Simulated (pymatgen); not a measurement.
# Ti₂CS: X-ray and neutron lines compared

Ti₂CS in the hexagonal space group P6₃/mmc; a = 3.210 Å and c = 11.200 Å. The two patterns below are simulations from the same structure, for X-rays of 1.39222 Å and neutrons of 1.909 Å (without magnetic scattering). The axis Q = 4π sin θ/λ doesn’t depend on the wavelength, so lines of the same planes stand at the same place.

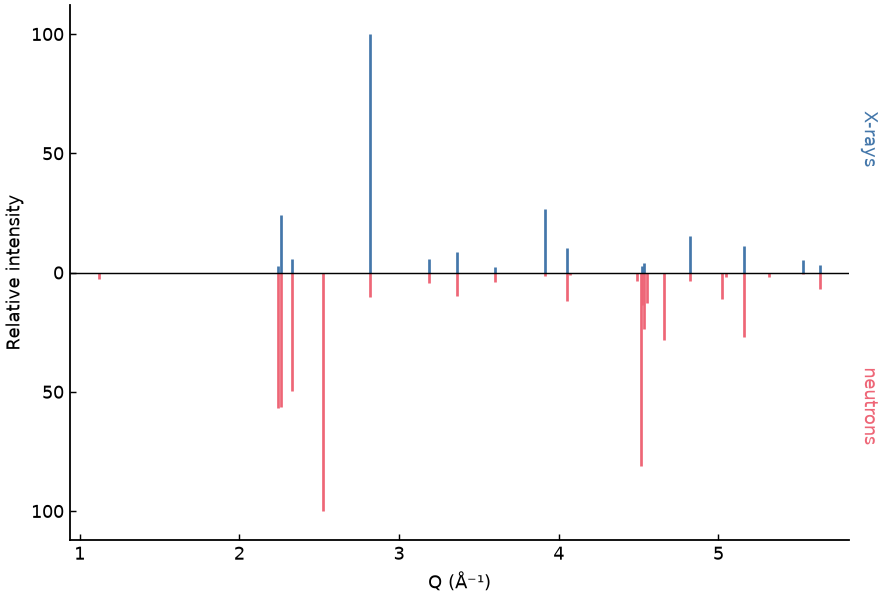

In the range that both cover, (103) (d = 2.230 Å) is the strongest line with X-rays and (102) (d = 2.490 Å) with neutrons. (004) goes from 3 % with X-rays to 57 % with neutrons. (103) goes from 100 % with X-rays to 10 % with neutrons. X-rays scatter from electrons, so Ti with 22 of them outweighs C with 6, and the atoms' scattering falls off towards high Q. Neutrons scatter from nuclei, without such a fall-off, and with scattering lengths that have nothing to do with the number of electrons: −3.4 fm for Ti, 2.8 fm for S and 6.6 fm for C. The negative sign of Ti means a phase opposite to that of the other nuclei. The X-ray pattern was computed with the atoms at rest, the neutron pattern with B factors of 1.4 to 1.6 Å². Both patterns are scaled to their strongest line in the range shown; lines under about 2 % are missing.

Wall times of the underlying runs (pymatgen, Ti2CS), all on 1 thread of Arm Neoverse N1, shared host:

| run | wall time |
| --- | --- |
| X-ray powder pattern | 1.9 s |
| neutron powder pattern | 1.9 s |
